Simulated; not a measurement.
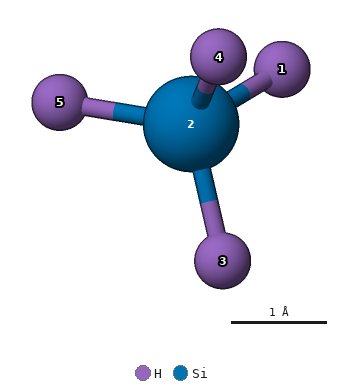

The structure as given in the input (ball-and-stick view, seen at a tilt; atoms are numbered from 1 in the order of the input).

## Geometry relaxation of SiH4

The run: geometry relaxation of SiH4. Method and program: RKS PBE0-D4/def2-TZVP.

Figures and captions count atoms from 1; the log counts them from 0 in places.

### Input
```yaml
crystal:
  periodic: [false, false, false]
  atoms:
    - {symbol: H, position_ang: [-0.004979, -0.677839, 0.451147]}
    - {symbol: Si, position_ang: [1.447521, -0.359554, 0.180253]}
    - {symbol: H, position_ang: [2.079810, -0.225787, 1.512288]}
    - {symbol: H, position_ang: [1.979570, -1.522566, -0.565202]}
    - {symbol: H, position_ang: [1.523797, 0.889349, -0.602245]}
basis:
  gaussian: {orbitals: def2-TZVP}
hamiltonian: {xc: pbe0, dispersion: d4}
relax: {f_tol: 0.005, max_steps: 200}
```

Machine: 8 threads of Arm Neoverse V1, 23 GiB of memory available, shared host.

Command:
```bash
dft run in.yaml --threads 8 --pin off --events-out ev --progress --plain --max-ram 19148MiB
```

### Output
```
Functional definition: PBE0
  name "PBE0"
  cite "Adamo & Barone, J. Chem. Phys. 110, 6158 (1999) doi:10.1063/1.478522"
  cite "Perdew, Burke & Ernzerhof, Phys. Rev. Lett. 77, 3865 (1996) doi:10.1103/PhysRevLett.77.3865"
  parent pbe
  parameter a = 0.25
  parameter kappa = 0.804
  parameter beta = 0.06672455060314922
  exchange = (1 - a)*pbe_x(kappa = kappa, mu = beta*pi^2/3) + a*exact_x
  correlation = pbe_c(beta = beta)
444 factors; their error is unknown
mean field evaluation 1: about -7938.7555 eV, gradient 8.5e0 eV
mean field evaluation 2: about -7938.9772 eV, gradient 3.9e0 eV
mean field evaluation 4: about -7939.0221 eV, gradient 8.4e-2 eV
mean field evaluation 8: about -7939.0557 eV, gradient 1.6e-3 eV
mean field -7939.05565850 eV, -291.7549141648 hartree, gradient 2.5e-5 eV, S^2 0.000000; 0 other end points of the search recorded, 0 dependent functions left out
the calculation of the forces begins
reference -7939.05568524 eV, -291.7549151474 hartree; 9, 9 occupied and 52, 52 virtual orbitals, 444 factors
relax step   1: F+E_penalty+E_count = -7939.09025096 eV  Δ(F+E_penalty+E_count) = +0.000e0 eV  max|allowed force component| = 9.136e-1 eV/Å  Δτ_max = 0.0000 Å  (18 SCF iters, accepted)
these checks for a lower state are left out or cut short: starts, cluster_reference, orbital_swaps, neighbouring_geometries, increment
444 factors; their error is unknown
mean field evaluation 16: about -7939.0830 eV, gradient 3.9e-5 eV
mean field -7939.08299167 eV, -291.7559186402 hartree, gradient 3.9e-5 eV, S^2 0.000000; 0 other end points of the search recorded, 0 dependent functions left out
the calculation of the forces begins
reference -7939.08301849 eV, -291.7559196257 hartree; 9, 9 occupied and 52, 52 virtual orbitals, 444 factors
relax step   2: F+E_penalty+E_count = -7939.11757754 eV  Δ(F+E_penalty+E_count) = -2.733e-2 eV  max|allowed force component| = 1.791e-1 eV/Å  Δτ_max = 0.0569 Å  (19 SCF iters, accepted)
these checks for a lower state are left out or cut short: starts, cluster_reference, orbital_swaps, neighbouring_geometries, increment
444 factors; their error is unknown
mean field -7939.08223904 eV, -291.7558909816 hartree, gradient 2.9e-5 eV, S^2 0.000000; 0 other end points of the search recorded, 0 dependent functions left out
the calculation of the forces begins
reference -7939.08226582 eV, -291.7558919656 hartree; 9, 9 occupied and 52, 52 virtual orbitals, 444 factors
relax step   3: F+E_penalty+E_count = -7939.11680772 eV  Δ(F+E_penalty+E_count) = +7.698e-4 eV  max|allowed force component| = 1.662e-1 eV/Å  Δτ_max = 0.0269 Å  (20 SCF iters, rejected (line search))
these checks for a lower state are left out or cut short: starts, cluster_reference, orbital_swaps, neighbouring_geometries, increment
444 factors; their error is unknown
mean field -7939.08518872 eV, -291.7559993804 hartree, gradient 2.8e-5 eV, S^2 0.000000; 0 other end points of the search recorded, 0 dependent functions left out
the calculation of the forces begins
reference -7939.08521554 eV, -291.7560003657 hartree; 9, 9 occupied and 52, 52 virtual orbitals, 444 factors
relax step   4: F+E_penalty+E_count = -7939.11977064 eV  Δ(F+E_penalty+E_count) = -2.193e-3 eV  max|allowed force component| = 3.341e-2 eV/Å  Δτ_max = 0.0133 Å  (20 SCF iters, accepted)
these checks for a lower state are left out or cut short: starts, cluster_reference, orbital_swaps, neighbouring_geometries, increment
444 factors; their error is unknown
mean field evaluation 32: about -7939.0854 eV, gradient 1.9e-5 eV
mean field -7939.08539398 eV, -291.7560069233 hartree, gradient 1.9e-5 eV, S^2 0.000000; 0 other end points of the search recorded, 0 dependent functions left out
the calculation of the forces begins
reference -7939.08542079 eV, -291.7560079087 hartree; 9, 9 occupied and 52, 52 virtual orbitals, 444 factors
relax step   5: F+E_penalty+E_count = -7939.11997539 eV  Δ(F+E_penalty+E_count) = -2.048e-4 eV  max|allowed force component| = 7.109e-4 eV/Å  Δτ_max = 0.0052 Å  (17 SCF iters, accepted)
```

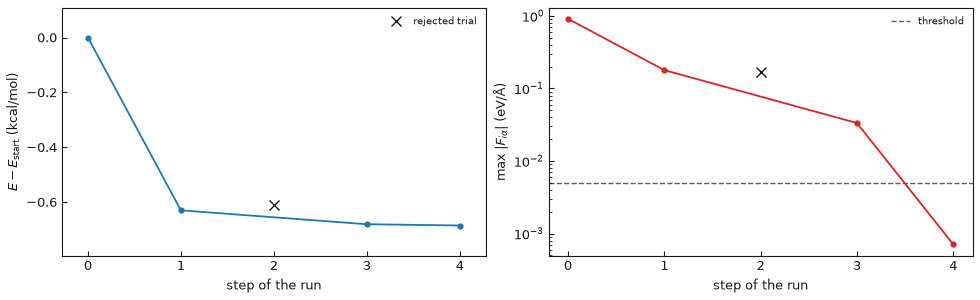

Progress of the relaxation, step by step (the first geometry is step 0 here and step 1 in the log).

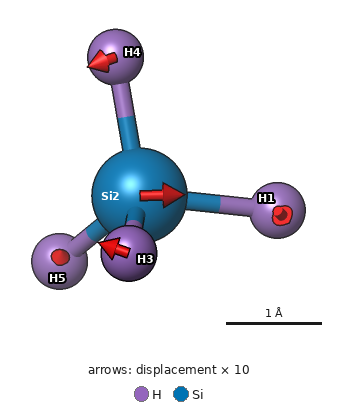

The starting structure with the displacements as red arrows, magnified 10 times (ball-and-stick view, seen at a tilt). The two geometries are laid on each other by the best rigid fit. Si2 moves most after the best rigid fit: 0.049 Å. By element the largest moves are Si 0.049 Å, H 0.035 Å. Among the contacts that change: H1–Si2 1.511 → 1.485 Å, Si2–H3 1.481 → 1.485 Å. Among the angles that change: H1–Si2–H3 105.6° → 109.5°, H3–Si2–H4 111.7° → 109.5°. Over 4 geometry steps the energy falls by 0.69 kcal/mol. Largest force component: 0.91 eV/Å at the start, 0.00071 eV/Å at the end. The line search rejected the trial step at point 2 (counted from 0) and went back. (Atoms are counted from 1 in the order of the input.)

```
444 factors; their error is unknown
mean field -7939.08539398 eV, -291.7560069233 hartree, gradient 1.9e-5 eV, S^2 0.000000; 1 other end points of the search recorded, 0 dependent functions left out
the calculation of the forces begins
reference -7939.08542079 eV, -291.7560079087 hartree; 9, 9 occupied and 52, 52 virtual orbitals, 444 factors
Total energy: -7939.12000221 eV, -291.7572787522 hartree
Atom 0 at    -0.031011    -0.663436     0.442586 Å, force    -0.000090    -0.000308     0.000214 eV/Å
Atom 1 at     1.405139    -0.379318     0.195275 Å, force     0.000086     0.000711    -0.000482 eV/Å
Atom 2 at     2.109210    -0.221824     1.492924 Å, force    -0.000058    -0.000073     0.000243 eV/Å
Atom 3 at     2.009072    -1.504516    -0.562097 Å, force    -0.000061    -0.000233    -0.000030 eV/Å
Atom 4 at     1.533309     0.872696    -0.592447 Å, force     0.000122    -0.000096     0.000056 eV/Å
Dipole moment:    -0.000005    -0.000041     0.000028 e Å
```

### Trajectory as extended XYZ (Å, eV, eV/Å), 5 frames, from step=1 to step=5
```
5
Properties=species:S:1:pos:R:3:forces:R:3 step=1 energy=-7939.09025
H    -0.0050   -0.6778    0.4511    0.3459   0.1692  -0.1271
Si    1.4475   -0.3596    0.1803   -0.9136  -0.3826   0.2941
H     2.0798   -0.2258    1.5123    0.2207   0.0638  -0.0379
H     1.9796   -1.5226   -0.5652    0.2173   0.0497  -0.0586
H     1.5238    0.8893   -0.6022    0.1297   0.0999  -0.0705
5
Properties=species:S:1:pos:R:3:forces:R:3 step=2 energy=-7939.11758
H    -0.0492   -0.6607    0.4414    0.1791   0.0091  -0.0130
Si    1.3983   -0.3822    0.1975   -0.0238  -0.0370   0.0257
H     2.1200   -0.2207    1.4873   -0.0674  -0.0137  -0.0009
H     2.0198   -1.4993   -0.5612   -0.0638  -0.0045   0.0157
H     1.5368    0.8666   -0.5888   -0.0241   0.0460  -0.0274
5
Properties=species:S:1:pos:R:3:forces:R:3 step=3 energy=-7939.11681 accepted=F
H    -0.0223   -0.6618    0.4411   -0.1662  -0.0331   0.0287
Si    1.4050   -0.3793    0.1953   -0.0002   0.0015  -0.0010
H     2.1049   -0.2228    1.4848    0.0820   0.0183   0.1530
H     2.0054   -1.4974   -0.5574    0.0702  -0.1328  -0.0890
H     1.5327    0.8649   -0.5876    0.0142   0.1460  -0.0918
5
Properties=species:S:1:pos:R:3:forces:R:3 step=4 energy=-7939.11977
H    -0.0360   -0.6620    0.4418    0.0334  -0.0038   0.0013
Si    1.4026   -0.3805    0.1962    0.0113   0.0022  -0.0020
H     2.1127   -0.2219    1.4906   -0.0193  -0.0028   0.0077
H     2.0126   -1.5027   -0.5612   -0.0189  -0.0076   0.0002
H     1.5338    0.8707   -0.5912   -0.0066   0.0120  -0.0072
5
Properties=species:S:1:pos:R:3:forces:R:3 step=5 energy=-7939.11997
H    -0.0310   -0.6634    0.4426   -0.0001  -0.0003   0.0002
Si    1.4051   -0.3793    0.1953    0.0001   0.0007  -0.0005
H     2.1092   -0.2218    1.4929   -0.0001  -0.0001   0.0002
H     2.0091   -1.5045   -0.5621   -0.0001  -0.0002   0.0000
H     1.5333    0.8727   -0.5924    0.0001  -0.0001   0.0001
```

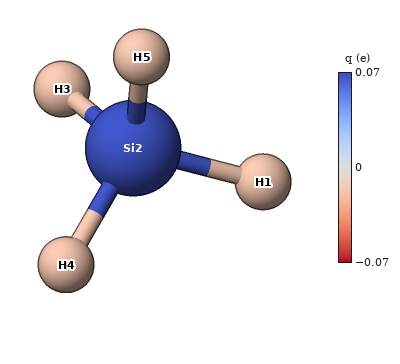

Mulliken charges, as the colour of each atom (ball-and-stick view, seen at a tilt; atoms are numbered from 1 in the order of the input; Mulliken charges depend strongly on the basis). By element: H −0.02 and Si +0.07 e.

### Results in brief

- outcome: converged
- total energy: −7939.1200 eV
- mean-field energy: −7939.0854 eV
- dispersion energy: −0.0346 eV
- SCF solution under orbital rotations: stable
- largest force (length of the vector) at the end: 0.001 eV/Å
- dipole moment: 0.00 D
- wall time: 0.95 s (CPU time 4.7 s)
- peak memory: 0.53 GiB
